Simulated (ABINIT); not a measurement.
# Converging GW for WO3 (P6/mmm) in ABINIT, part 2 of 2

Wanted: a converged G0W0 gap of WO3 (P6/mmm), or an estimate of the limit.

ABINIT 10.8.3; PBEsol and many-body steps on it, plane waves. Known limits of the many-body steps: not at the basis limit; no spin-orbit coupling; coarse k mesh.

So far. Step 3 (Screening, 3×3×4 mesh, 94 bands, screening to 37.6 eV): Local fields lower ε∞ by 3 %. On a Γ-centred mesh this coarse the value itself is usually too large, while a short band sum pulls it down. Step 4 (94 bands, 37.6 eV): The gap on the mesh goes from 0.55 eV to 2.07 eV, a correction of +1.52 eV.

## (6) 121 bands, 50.9 eV

This step: G0W0 on PBEsol, plane waves, norm-conserving pseudopotentials.

Input file run.abi:

```
acell 3*1.0 Angstrom
rprim 
  7.297999999989 0.000000000003 0.000000000000
  -3.648999999997 6.320253396808 0.000000000000
  0.000000000000 0.000000000000 3.899000000000
ntypat 2
znucl 74 8
natom 12
typat 1 1 1 2 2 2 2 2 2 2 2 2
xred 
  0.500000000000 0.000000000000 0.000000000000
  0.500000000000 0.500000000000 0.000000000000
  0.000000000000 0.500000000000 0.000000000000
  0.500000000000 0.000000000000 0.500000000000
  0.500000000000 0.500000000000 0.500000000000
  0.000000000000 0.500000000000 0.500000000000
  0.212000000000 0.424000000000 0.000000000000
  0.788000000000 0.212000000000 0.000000000000
  0.576000000000 0.788000000000 0.000000000000
  0.788000000000 0.576000000000 0.000000000000
  0.212000000000 0.788000000000 0.000000000000
  0.424000000000 0.212000000000 0.000000000000
pp_dirpath "pseudos"
pseudos "W.upf, O.upf"
ecut 36
ngkpt 3 3 4
nshiftk 1
shiftk 0 0 0
kptopt 1
chksymbreak 0
istwfk *1
occopt 1
irdwfk 1
optdriver 4
nband 121
gwcalctyp 0
ecutsigx 36
symsigma 1
nkptgw 2
kptgw 
  0.0000000000 0.0000000000 0.5000000000
  0.0000000000 0.0000000000 0.0000000000
bdgw 
  47 50
  47 51
ecuteps 1.87
irdscr 1
ppmodel 1
indata_prefix "in"
outdata_prefix "out"
tmpdata_prefix "tmp"
```

Run with:

```
> OMP_NUM_THREADS=1 mpirun -n 4 abinit run.abi > log
```

Numbers of over 12 decimals in the logs are rounded to 6 here.

The log of the run:

```text
.Version 10.8.3 of ABINIT. v10.8.2 released Aug 2026.

 Symmetries : space group P6/m m m (#191); Bravais hP (primitive hexag.)
[... echo of the input left out ...]
== DATASET  1 ==================================================================
-   mpi_nproc: 4, omp_nthreads: 1 (-1 if OMP is not activated)

--- !DatasetInfo
iteration_state: {dtset: 1, }
dimensions: {natom: 12, nkpt: 9, mband: 121, nsppol: 1, nspinor: 1, nspden: 1, mpw: 12560, }
cutoff_energies: {ecut:  36.0, pawecutdg:  -1.0, }
electrons: {nelect:   9.60000000E+01, charge:   0.00000000E+00, occopt:   1.00000000E+00, tsmear:   1.00000000E-02, }

 SIGMA: Calculation of the GW corrections

 Based on a program developped by R.W. Godby, V. Olevano, G. Onida, and L. Reining.
 Incorporated in ABINIT by V. Olevano, G.-M. Rignanese, and M. Torrent.
.Using double precision arithmetic ; gwpc =  8

[... cell and pseudopotentials left out ...]
--------------------------------------------------------------------------------

 ==== K-mesh for the wavefunctions ====
 Number of points in the irreducible wedge :     9
[... list of points left out ...]
 Together with 24 symmetry operations and time-reversal symmetry
 yields    36 points in the full Brillouin Zone.

 ==== Q-mesh for screening function ====
 Number of points in the irreducible wedge :     9
[... list of points left out ...]
 Together with 24 symmetry operations and time-reversal symmetry
 yields    36 points in the full Brillouin Zone.

 vcoul_init : cutoff-mode = AUXILIARY_FUNCTION
 q-points for optical limit:   1
     1)      0.000010    0.000020    0.000030
 setmesh: FFT mesh size selected  =    72x   72x   40
          total number of points  =       207360

 Number of electrons calculated from density =   96.0000; Expected =   96.0000
[...]
number of omega for Sigma on real axis              0
 max omega for Sigma on real axis  [eV]           0.00
 zcut for avoiding poles [eV]                     0.10

 EPSILON^-1 parameters (SCR file):
 dimension of the eps^-1 matrix on file            155
 dimension of the eps^-1 matrix used               155
 number of plane-waves for wavefunctions         12469
 number of bands                                   121
 number of q-points in IBZ                           9
 number of frequencies                               2
 number of real frequencies                          1
 number of imag frequencies                          1

 matrix elements of self-energy operator (all in [eV])

 Perturbative Calculation

--- !SelfEnergy_ee
iteration_state: {dtset: 1, }
kpoint     : [   0.000,    0.000,    0.500, ]
spin       : 1
KS_gap     :    2.428
QP_gap     :    3.733
Delta_QP_KS:    1.305
data: !SigmaeeData |
     Band     E0 <VxcDFT>   SigX SigC(E0)      Z dSigC/dE  Sig(E)    E-E0       E
       47   2.822 -20.231 -25.162   5.360   0.744  -0.345 -19.912   0.319   3.142
       48   2.822 -20.231 -25.162   5.360   0.744  -0.345 -19.912   0.319   3.142
       49   5.251 -18.524 -13.603  -2.870   0.792  -0.263 -16.900   1.624   6.874
[...]
--- !SelfEnergy_ee
iteration_state: {dtset: 1, }
kpoint     : [   0.000,    0.000,    0.000, ]
spin       : 1
KS_gap     :    1.430
QP_gap     :    2.728
Delta_QP_KS:    1.297
data: !SigmaeeData |
     Band     E0 <VxcDFT>   SigX SigC(E0)      Z dSigC/dE  Sig(E)    E-E0       E
[...]
50   3.493 -16.538 -11.548  -3.043   0.809  -0.237 -14.964   1.575   5.068
       51   3.493 -16.538 -11.548  -3.043   0.809  -0.237 -14.964   1.575   5.068

== END DATASET(S) ==============================================================
================================================================================

 -outvars: echo values of variables after computation  --------
           etotal      0.0000000000E+00
            nband         121
             nkpt           9
          spgroup         191
 [... the other variables as echoed above ...]

 Calculation completed.
```

Elapsed: 11 s, on 4 MPI ranks of Arm Neoverse V1, shared host; peak memory 2.5 GiB; 44 s of CPU time.

Numbers from this step:

| Property | Result |
| --- | --- |
| G0W0 gap on the points computed | 1.784 eV |
| starting gap on the mesh | 0.5521 eV |
| k of the valence top | 0, 0, 0.5 |
| k of the conduction bottom | 0, 0, 0 |
| Z at the valence top | 0.744 |
| Z at the conduction bottom | 0.809 |
| least direct G0W0 gap on the computed points | 2.728 eV |

Against G0W0 in ABINIT (3×3×4 mesh, 94 bands, screening to 37.6 eV, Godby-Needs plasmon pole), the gap moves by −0.287 eV.

## (7) Screening, 3×3×4 mesh, 159 bands, screening to 67.5 eV

This step: RPA screening on PBEsol, plane waves, norm-conserving pseudopotentials.

run.abi: that of step 6 with these lines changed.

```diff
@@ -33,17 +33,8 @@
 irdwfk 1
-optdriver 4
-nband 121
-gwcalctyp 0
-ecutsigx 36
-symsigma 1
-nkptgw 2
-kptgw 
-  0.0000000000 0.0000000000 0.5000000000
-  0.0000000000 0.0000000000 0.0000000000
-bdgw 
-  47 50
-  47 51
-ecuteps 1.87
-irdscr 1
-ppmodel 1
+optdriver 3
+nband 159
+ecuteps 2.48
+inclvkb 2
+awtr 1
+symchi 1
 indata_prefix "in"
```

The log of the run:

```text
.Version 10.8.3 of ABINIT. v10.8.2 released Aug 2026.

 Symmetries : space group P6/m m m (#191); Bravais hP (primitive hexag.)
[... echo of the input left out ...]
== DATASET  1 ==================================================================
-   mpi_nproc: 4, omp_nthreads: 1 (-1 if OMP is not activated)

--- !DatasetInfo
iteration_state: {dtset: 1, }
dimensions: {natom: 12, nkpt: 9, mband: 159, nsppol: 1, nspinor: 1, nspden: 1, mpw: 12560, }
cutoff_energies: {ecut:  36.0, pawecutdg:  -1.0, }
[...]
--------------------------------------------------------------------------------
[... chi0 elements left out ...]
 For q-point:  0.000010 0.000020 0.000030
  dielectric constant =  13.2855
  dielectric constant without local fields =  13.7990

  Average fulfillment of the sum rule on Im[epsilon] for q-point    1 :     53.71  [%]
[... wings left out ...]
  q-point number  2        q = ( 0.333333, 0.000000, 0.000000) [r.l.u.]
--------------------------------------------------------------------------------
[... chi0 elements left out ...]
  Average fulfillment of the sum rule on Im[epsilon] for q-point    2 :     64.35  [%]

 [... 7 further q-points ...]
```

Wall time 6.6 min (4 MPI ranks); peak memory 4.1 GiB; 26 min of CPU time.

This step gave:

```yaml
eps_infinity_with_local_fields_on_this_mesh_along_the_program_s_q_direction: 13.29
the_same_without_local_fields: 13.80
plasma_frequency: 27.13 eV
plane_waves_in_the_screening_matrix: 233
```

## (8) 159 bands, 67.5 eV

This step: G0W0 on PBEsol, plane waves, norm-conserving pseudopotentials.

run.abi: that of step 7 with these lines changed.

```diff
@@ -33,8 +33,17 @@
 irdwfk 1
-optdriver 3
+optdriver 4
 nband 159
+gwcalctyp 0
+ecutsigx 36
+symsigma 1
+nkptgw 2
+kptgw 
+  0.0000000000 0.0000000000 0.5000000000
+  0.0000000000 0.0000000000 0.0000000000
+bdgw 
+  47 50
+  47 51
 ecuteps 2.48
-inclvkb 2
-awtr 1
-symchi 1
+irdscr 1
+ppmodel 1
 indata_prefix "in"
```

The log of the run:

```text
.Version 10.8.3 of ABINIT. v10.8.2 released Aug 2026.

 Symmetries : space group P6/m m m (#191); Bravais hP (primitive hexag.)
[... echo of the input left out ...]
== DATASET  1 ==================================================================
-   mpi_nproc: 4, omp_nthreads: 1 (-1 if OMP is not activated)

--- !DatasetInfo
iteration_state: {dtset: 1, }
dimensions: {natom: 12, nkpt: 9, mband: 159, nsppol: 1, nspinor: 1, nspden: 1, mpw: 12560, }
cutoff_energies: {ecut:  36.0, pawecutdg:  -1.0, }
[...]
Band     E0 <VxcDFT>   SigX SigC(E0)      Z dSigC/dE  Sig(E)    E-E0       E
[...]
50   3.493 -16.538 -11.548  -3.268   0.809  -0.236 -15.145   1.393   4.887
       51   3.493 -16.538 -11.548  -3.268   0.809  -0.236 -15.145   1.393   4.887

== END DATASET(S) ==============================================================
================================================================================

 -outvars: echo values of variables after computation  --------
           etotal      0.0000000000E+00
            nband         159
             nkpt           9
          spgroup         191
 [... the other variables as echoed above ...]

 Calculation completed.
```

It took 17 s on 4 MPI ranks; peak memory 2.6 GiB; 67 s of CPU time.

Numbers from this step:

```
G0W0 gap on the points computed              : 1.599 eV
starting gap on the mesh                     : 0.5521 eV
k of the valence top                         : 0, 0, 0.5
k of the conduction bottom                   : 0, 0, 0
least direct G0W0 gap on the computed points : 2.545 eV
```

Against G0W0 in ABINIT (3×3×4 mesh, 121 bands, screening to 50.9 eV, Godby-Needs plasmon pole), the gap moves by −0.185 eV.

## (9) Screening, 3×3×4 mesh, 219 bands, screening to 89.8 eV

This step: RPA screening on PBEsol, plane waves, norm-conserving pseudopotentials.

run.abi: that of step 8 with these lines changed.

```diff
@@ -33,17 +33,8 @@
 irdwfk 1
-optdriver 4
-nband 159
-gwcalctyp 0
-ecutsigx 36
-symsigma 1
-nkptgw 2
-kptgw 
-  0.0000000000 0.0000000000 0.5000000000
-  0.0000000000 0.0000000000 0.0000000000
-bdgw 
-  47 50
-  47 51
-ecuteps 2.48
-irdscr 1
-ppmodel 1
+optdriver 3
+nband 219
+ecuteps 3.3
+inclvkb 2
+awtr 1
+symchi 1
 indata_prefix "in"
```

The log of the run:

```text
.Version 10.8.3 of ABINIT. v10.8.2 released Aug 2026.

 Symmetries : space group P6/m m m (#191); Bravais hP (primitive hexag.)
[... echo of the input left out ...]
== DATASET  1 ==================================================================
-   mpi_nproc: 4, omp_nthreads: 1 (-1 if OMP is not activated)

--- !DatasetInfo
iteration_state: {dtset: 1, }
dimensions: {natom: 12, nkpt: 9, mband: 219, nsppol: 1, nspinor: 1, nspden: 1, mpw: 12560, }
cutoff_energies: {ecut:  36.0, pawecutdg:  -1.0, }
[...]
--------------------------------------------------------------------------------
[... chi0 elements left out ...]
 For q-point:  0.000010 0.000020 0.000030
  dielectric constant =  13.2899
  dielectric constant without local fields =  13.8183

  Average fulfillment of the sum rule on Im[epsilon] for q-point    1 :     63.64  [%]
[... wings left out ...]
  q-point number  2        q = ( 0.333333, 0.000000, 0.000000) [r.l.u.]
--------------------------------------------------------------------------------
[... chi0 elements left out ...]
  Average fulfillment of the sum rule on Im[epsilon] for q-point    2 :     72.64  [%]

 [... 7 further q-points ...]
```

The job ended after 11 min (4 MPI ranks; peak memory 4.6 GiB).

Numbers from this step:

```
ε∞ with local fields, on this mesh, along the program's q direction : 13.29
the same without local fields                                       : 13.82
plasma frequency                                                    : 27.13 eV
plane waves in the screening matrix                                 : 367
```

## (10) 219 bands, 89.8 eV

This step: G0W0 on PBEsol, plane waves, norm-conserving pseudopotentials.

run.abi: that of step 9 with these lines changed.

```diff
@@ -33,8 +33,17 @@
 irdwfk 1
-optdriver 3
+optdriver 4
 nband 219
+gwcalctyp 0
+ecutsigx 36
+symsigma 1
+nkptgw 2
+kptgw 
+  0.0000000000 0.0000000000 0.5000000000
+  0.0000000000 0.0000000000 0.0000000000
+bdgw 
+  47 50
+  47 51
 ecuteps 3.3
-inclvkb 2
-awtr 1
-symchi 1
+irdscr 1
+ppmodel 1
 indata_prefix "in"
```

The log of the run:

```text
.Version 10.8.3 of ABINIT. v10.8.2 released Aug 2026.

 Symmetries : space group P6/m m m (#191); Bravais hP (primitive hexag.)
[... echo of the input left out ...]
== DATASET  1 ==================================================================
-   mpi_nproc: 4, omp_nthreads: 1 (-1 if OMP is not activated)

--- !DatasetInfo
iteration_state: {dtset: 1, }
dimensions: {natom: 12, nkpt: 9, mband: 219, nsppol: 1, nspinor: 1, nspden: 1, mpw: 12560, }
cutoff_energies: {ecut:  36.0, pawecutdg:  -1.0, }
[...]
Band     E0 <VxcDFT>   SigX SigC(E0)      Z dSigC/dE  Sig(E)    E-E0       E
[...]
50   3.493 -16.538 -11.548  -3.508   0.807  -0.239 -15.342   1.196   4.689
       51   3.493 -16.538 -11.548  -3.508   0.807  -0.239 -15.342   1.196   4.689

== END DATASET(S) ==============================================================
================================================================================

 -outvars: echo values of variables after computation  --------
           etotal      0.0000000000E+00
            nband         219
             nkpt           9
          spgroup         191
 [... the other variables as echoed above ...]

 Calculation completed.
```

Elapsed: 37 s, on 4 MPI ranks; peak memory 2.9 GiB.

This step gave:

| Quantity | Value |
| --- | --- |
| G0W0 gap on the points computed | 1.455 eV |
| starting gap on the mesh | 0.5521 eV |
| k of the valence top | 0, 0, 0.5 |
| k of the conduction bottom | 0, 0, 0 |
| least direct G0W0 gap on the computed points | 2.426 eV |

Against G0W0 in ABINIT (3×3×4 mesh, 159 bands, screening to 67.5 eV, Godby-Needs plasmon pole), the gap moves by −0.144 eV.

## (11) Screening, 3×3×4 mesh, 302 bands, screening to 116.7 eV

This step: RPA screening on PBEsol, plane waves, norm-conserving pseudopotentials.

run.abi: that of step 10 with these lines changed.

```diff
@@ -33,17 +33,8 @@
 irdwfk 1
-optdriver 4
-nband 219
-gwcalctyp 0
-ecutsigx 36
-symsigma 1
-nkptgw 2
-kptgw 
-  0.0000000000 0.0000000000 0.5000000000
-  0.0000000000 0.0000000000 0.0000000000
-bdgw 
-  47 50
-  47 51
-ecuteps 3.3
-irdscr 1
-ppmodel 1
+optdriver 3
+nband 302
+ecuteps 4.29
+inclvkb 2
+awtr 1
+symchi 1
 indata_prefix "in"
```

The log of the run:

```text
.Version 10.8.3 of ABINIT. v10.8.2 released Aug 2026.

 Symmetries : space group P6/m m m (#191); Bravais hP (primitive hexag.)
[... echo of the input left out ...]
== DATASET  1 ==================================================================
-   mpi_nproc: 4, omp_nthreads: 1 (-1 if OMP is not activated)

--- !DatasetInfo
iteration_state: {dtset: 1, }
dimensions: {natom: 12, nkpt: 9, mband: 302, nsppol: 1, nspinor: 1, nspden: 1, mpw: 12560, }
cutoff_energies: {ecut:  36.0, pawecutdg:  -1.0, }
[...]
--------------------------------------------------------------------------------
[... chi0 elements left out ...]
 For q-point:  0.000010 0.000020 0.000030
  dielectric constant =  13.2213
  dielectric constant without local fields =  13.8278

  Average fulfillment of the sum rule on Im[epsilon] for q-point    1 :     71.57  [%]
[... wings left out ...]
  q-point number  2        q = ( 0.333333, 0.000000, 0.000000) [r.l.u.]
--------------------------------------------------------------------------------
[... chi0 elements left out ...]
  Average fulfillment of the sum rule on Im[epsilon] for q-point    2 :     79.02  [%]

 [... 7 further q-points ...]
```

It took 22 min on 4 MPI ranks; peak memory 5.6 GiB.

Numbers from this step:

* ε∞ with local fields, on this mesh, along the program's q direction: 13.22
* the same without local fields: 13.83
* plasma frequency: 27.13 eV
* plane waves in the screening matrix: 547

## (12) 302 bands, 116.7 eV

This step: G0W0 on PBEsol, plane waves, norm-conserving pseudopotentials.

run.abi: that of step 11 with these lines changed.

```diff
@@ -33,8 +33,17 @@
 irdwfk 1
-optdriver 3
+optdriver 4
 nband 302
+gwcalctyp 0
+ecutsigx 36
+symsigma 1
+nkptgw 2
+kptgw 
+  0.0000000000 0.0000000000 0.5000000000
+  0.0000000000 0.0000000000 0.0000000000
+bdgw 
+  47 50
+  47 51
 ecuteps 4.29
-inclvkb 2
-awtr 1
-symchi 1
+irdscr 1
+ppmodel 1
 indata_prefix "in"
```

The log of the run:

```text
.Version 10.8.3 of ABINIT. v10.8.2 released Aug 2026.

 Symmetries : space group P6/m m m (#191); Bravais hP (primitive hexag.)
[... echo of the input left out ...]
== DATASET  1 ==================================================================
-   mpi_nproc: 4, omp_nthreads: 1 (-1 if OMP is not activated)

--- !DatasetInfo
iteration_state: {dtset: 1, }
dimensions: {natom: 12, nkpt: 9, mband: 302, nsppol: 1, nspinor: 1, nspden: 1, mpw: 12560, }
cutoff_energies: {ecut:  36.0, pawecutdg:  -1.0, }
[...]
Band     E0 <VxcDFT>   SigX SigC(E0)      Z dSigC/dE  Sig(E)    E-E0       E
[...]
50   3.493 -16.538 -11.548  -3.709   0.804  -0.244 -15.508   1.030   4.524
       51   3.493 -16.538 -11.548  -3.709   0.804  -0.244 -15.508   1.030   4.524

== END DATASET(S) ==============================================================
================================================================================

 -outvars: echo values of variables after computation  --------
           etotal      0.0000000000E+00
            nband         302
             nkpt           9
          spgroup         191
 [... the other variables as echoed above ...]

 Calculation completed.
```

Wall time 95 s (4 MPI ranks); peak memory 3.9 GiB; 6.3 min of CPU time.

Numbers from this step:

| Property | Result |
| --- | --- |
| G0W0 gap on the points computed | 1.377 eV |
| starting gap on the mesh | 0.5521 eV |
| k of the valence top | 0, 0, 0.5 |
| k of the conduction bottom | 0, 0, 0 |
| least direct G0W0 gap on the computed points | 2.344 eV |

Against G0W0 in ABINIT (3×3×4 mesh, 219 bands, screening to 89.8 eV, Godby-Needs plasmon pole), the gap moves by −0.078 eV.

## (13) Side by side

Times are wall times on 4 MPI ranks of Arm Neoverse V1, shared host, good to a factor of about two. A run's time includes the screening step that it read.

```tsv
run	mesh	bands	screening cutoff (eV)	DFT gap (eV)	gap on the mesh (eV)	direct (eV)	ε∞ used	time
94 bands, 37.6 eV	3×3×4	94	37.6	0.552	2.071	3.033	13.21	2.7 min
121 bands, 50.9 eV	3×3×4	121	50.9	0.552	1.784	2.728	13.26	4.2 min
159 bands, 67.5 eV	3×3×4	159	67.5	0.552	1.599	2.545	13.29	6.9 min
219 bands, 89.8 eV	3×3×4	219	89.8	0.552	1.455	2.426	13.29	12 min
302 bands, 116.7 eV	3×3×4	302	116.7	0.552	1.377	2.344	13.22	24 min
```

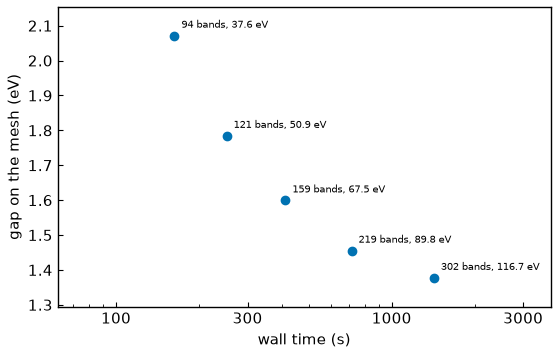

Result against wall time.

## (14) Summary of results

```
94 bands, 37.6 eV   : 2.071 eV
121 bands, 50.9 eV  : 1.784 eV
159 bands, 67.5 eV  : 1.599 eV
219 bands, 89.8 eV  : 1.455 eV
302 bands, 116.7 eV : 1.377 eV
known limits        : not at the basis limit; no spin-orbit coupling; coarse k mesh
```

From the first rung to the last the gap moves by −0.69 eV for 8.7 times the time. In the G0W0 runs levels were corrected at 2 k points alone, so a gap called «on the mesh» is the least over those, and an edge elsewhere would be missed. The 3×3×4 mesh is coarse for this cell, which bears on the long-range parts of exchange and screening. The many-body steps are scalar-relativistic: spin-orbit coupling is not in them.

[Paths, hosts, dates, memory and timing lines, banners, echoed tables and standing remarks are left out of the program output.]

[Logs are printed without paths, hosts, clocks, repeated set-up lines and the standing remarks that a program may print on its own settings, such as how far it seeks lower states.]

[Runs of the session that timed out or met a known fault of the program may be left out.]

[Hosts, paths, dates, database ids (printed as entryN), source tags and the programs' standing remarks are cut or masked in the printed files.]

[G0W0 gaps are taken among the corrected bands and points alone; a level outside them can change the order at an edge.]

[Where the unnamed code stands beside ABINIT at settings called matched, ABINIT's density can come from a denser mesh and the files from another edition; pairs whose starting gaps differed by over 0.03 eV were left out, so agreement reads better than it is.]
